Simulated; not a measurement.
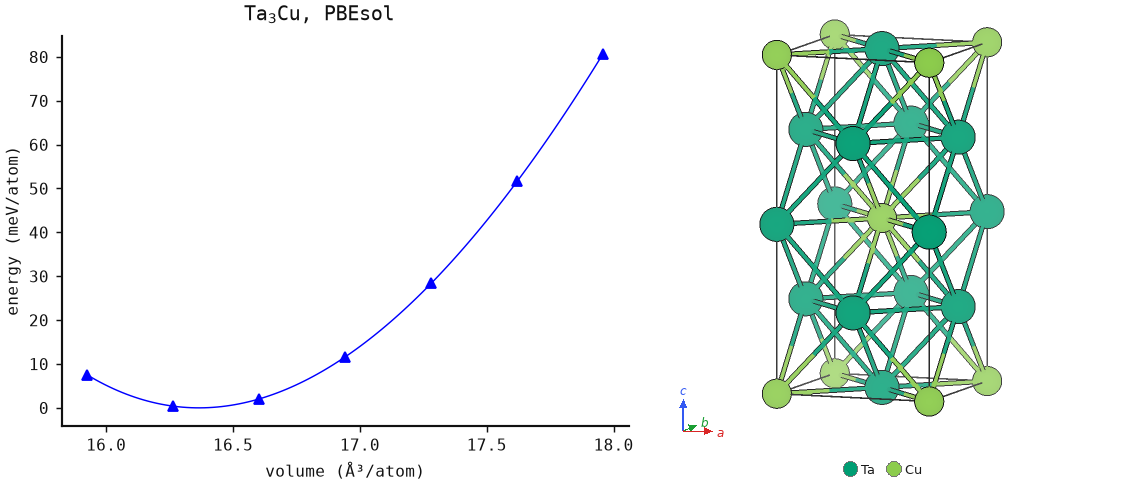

The picture above shows the energy against volume for Ta₃Cu, space group I4/mmm (No. 139). The conventional cell is drawn beside the plot.

The given structure:
```xyz
4
Lattice="-2.0065 2.0065 4.2082 2.0065 -2.0065 4.2082 2.0065 2.0065 -4.2082" Properties=species:S:1:pos:R:3 pbc="T T T"
Ta    0.0000    0.0000    4.2082
Ta    2.0065    0.0000    2.1041
Ta    0.0000    2.0065    2.1041
Cu    0.0000    0.0000    0.0000
```

Calculation: all-electron LAPW DFT, no spin polarisation; energies at scaled volumes of the given cell, shape and fractions fixed, counted from the fit's minimum, third-order Birch-Murnaghan fit. Level: PBEsol.

```json
{"setting": "k mesh", "value": "9×9×9"}
{"setting": "occupations", "value": "Fermi–Dirac"}
{"setting": "smearing width", "value": "0.05 eV"}
{"setting": "potentials", "value": "all electron LAPW, scalar relativistic"}
{"setting": "program settings", "value": "basis error eV/atom 0.001"}
```

From this curve and the settings, what does the calculation give for the pressure at the same points?

The pressure falls from 5.59 GPa at volume 15.93 Å³/atom to −15.05 GPa at 17.96 Å³/atom, and changes sign near 16.37 Å³/atom.

```tsv
volume (Å³/atom)	pressure (GPa)
15.93	5.59
16.26	1.23
16.60	-2.72
16.94	-6.29
17.28	-9.51
17.62	-12.42
17.96	-15.05
```

Caveats: shape and atomic fractions are frozen while scaling, which makes layered, chain and framework solids too stiff.

Timing: the PBEsol equation of state behind this (4 atoms in its input) took 12 min of wall time on 2 threads of Arm Neoverse V2. The host was shared, so the time is rough. The program was a development build.
